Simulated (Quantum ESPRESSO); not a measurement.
# X-ray absorption near the K edge of Be: what the core hole does

Be in the cubic space group Im3̄m; a = 2.506 Å. Nearest to the absorbing atom are 14 Be at 2.17 to 2.51 Å. Quantum ESPRESSO's XSpectra gave the spectrum, with LDA and dipole transitions into the empty bands. Each line is drawn as a Lorentzian of 0.4 eV half width that widens to 1.75 eV at 25 eV.

Both curves are for the same site and scaled to the same mean over the first 16 eV, so a change of the whole doesn't show. Each counts energy from its own Fermi level.

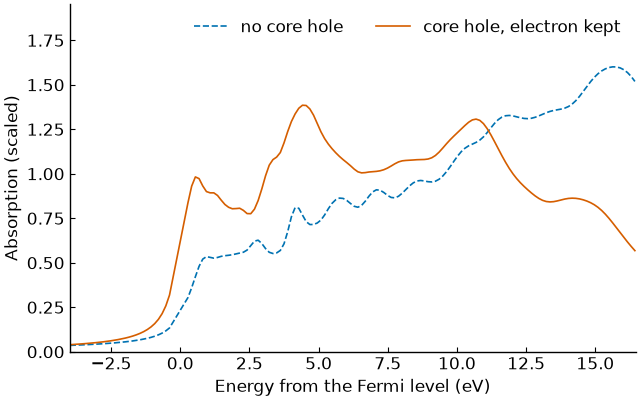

With the hole, the first 6 eV of the scaled curve hold 1.7 times the weight that they hold without it. Point by point the curves differ by up to 60 % of the greatest height. A core hole attracts the excited electron and pulls the empty states of its atom down. The holes repeat every 6.5 Å, close enough that they may still act on each other. This is not the usual form of Be, which has the space group P6₃/mmc.

Unless a measurement is named, the values are calculated.

Wall times of the underlying runs (LDA, Be, cutoff 40 Ry), all on 8 MPI ranks of Intel Xeon 6975P-C (Granite Rapids), shared host:

| program | run | atoms | k-mesh | core hole | wall time |
| --- | --- | --- | --- | --- | --- |
| Quantum ESPRESSO's pw.x | SCF | 1 | 15×15×15 | – | 1.5 s |
| Quantum ESPRESSO's xspectra.x | absorption spectrum | 1 | 16×16×16 | – | 10 s |
| Quantum ESPRESSO's pw.x | SCF | 27 | 5×5×5 | XCH | 24 s |
| Quantum ESPRESSO's xspectra.x | absorption spectrum | 27 | 6×6×6 | XCH | 99 s |

Each time is that of one step. Some steps read the files of earlier runs, which need not all be listed here.

[This study's Quantum ESPRESSO runs used version 7.5.]
